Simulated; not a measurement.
```
Nb
1.0
     3.15250    0.00000    0.00000
    -1.57625    2.73014    0.00000
     0.00000    0.00000    5.02039
Nb
2
Direct
  0.33333 0.66667 0.25000
  0.66667 0.33333 0.75000
```

Space group P6₃/mmc; changed on purpose from its base cell (Zr replaced by Nb, lengths x 0.962, strained and moved within the space group); computed pressure about −18 GPa in this cell.

These are results of an electronic-structure code, DFT PBE, scalar-relativistic, plane waves, PAW, not measurements.

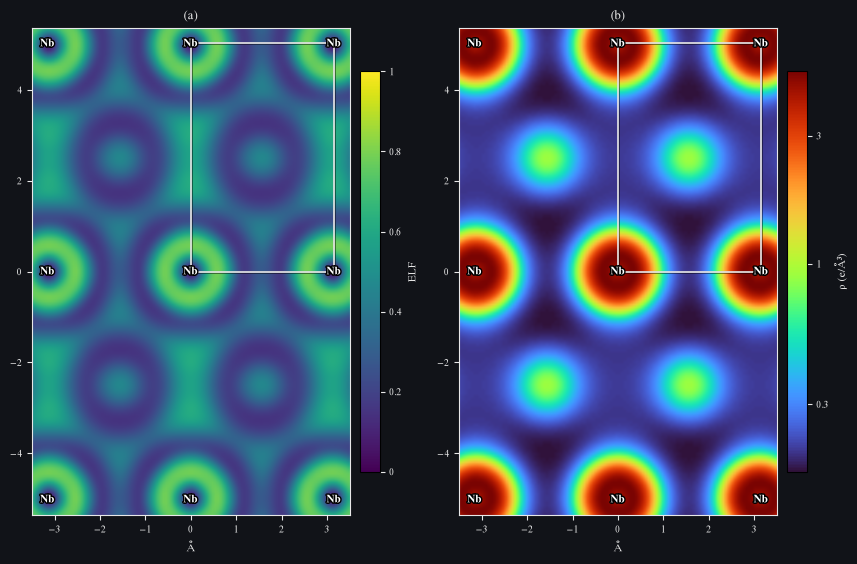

Nb. (a) ELF; (b) valence electron density on the (100) plane of the conventional cell.

> Interpret the plot.

- The section cuts through Nb sites.
- Atoms just off the plane (Nb, 0.9 Å away) can leave unmarked features too.
- Nb–Nb (3.15 Å): the density is about 0.2 e/Å³ at the midpoint; the ELF is about 0.30 at the midpoint; no shared electron pair shows on this line.
- Between the atoms the lowest density in this plane is 0.17 e/Å³.
- The features right at Nb lie inside the PAW spheres, where the map follows smoothed inner orbitals and isn't to be read closely.

> Metal or insulator at this level of theory?

It is metallic or semimetallic at this level of theory: no gap opens.

Run time: the PBE single point behind this (2 atoms in its input) needed 11 s of wall time on one thread (processor not recorded). Launch command: `dft run input.yaml --threads 1 --pin off --max-ram 1331MiB --backend cpu --events-out ev --progress --plain --runs-dir out`. The program was a development build.
